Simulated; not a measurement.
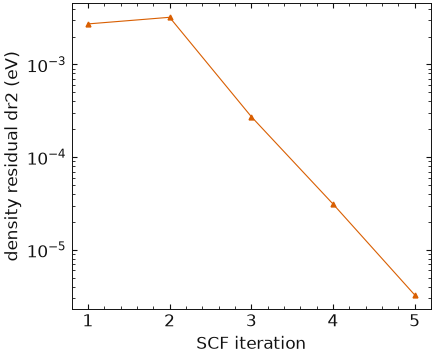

The plot shows the SCF iterations of a calculation: density residual dr2. The starting density is a sum of atomic densities corrected by a trained network.

SiNi (8 atoms in the cell), run with an electronic-structure code.

```
crystal:
  lattice:
    - [5.1540864066, 0.0, 0.0]
    - [0.0, 3.3586125503, 0.0]
    - [0.0, 0.0, 5.619713966]
  atoms:
    - { symbol: Si, position: [0.3212470392, 0.75, 0.084078131] }
    - { symbol: Si, position: [0.1787529608, 0.25, 0.584078131] }
    - { symbol: Si, position: [0.8212470392, 0.75, 0.415921869] }
    - { symbol: Si, position: [0.6787529608, 0.25, 0.915921869] }
    - { symbol: Ni, position: [0.0082175761, 0.25, 0.1884869335] }
    - { symbol: Ni, position: [0.4917824239, 0.75, 0.6884869335] }
    - { symbol: Ni, position: [0.5082175761, 0.25, 0.3115130665] }
    - { symbol: Ni, position: [0.9917824239, 0.75, 0.8115130665] }
basis:
  ecutwfc: 420
kpoints:
  mp_grid: { grid: [8, 12, 8] }
hamiltonian:
  xc: pbe
scf:
  occupations: { method: gaussian, width: 0.15 }
  convergence: { dr2_threshold: 1.0e-08 }
  algorithm: direct_min
output:
  forces: true
  eigenvalues: true
  stress: true
```

Launched with:
```bash
dft run input.yaml --threads 2 --pin off --max-ram 5120MiB --backend cpu --events-out ev --progress --plain --runs-dir out
```

Question: How did this run end?

Answer: It did not finish: the time limit cut it off after 5 iterations. The residual is still falling at the last step (down to 3 × 10⁻⁶).

Question: What is the residual at the start and at the end?

Answer: It starts near 2.7 × 10⁻³ and ends near 3 × 10⁻⁶ eV.
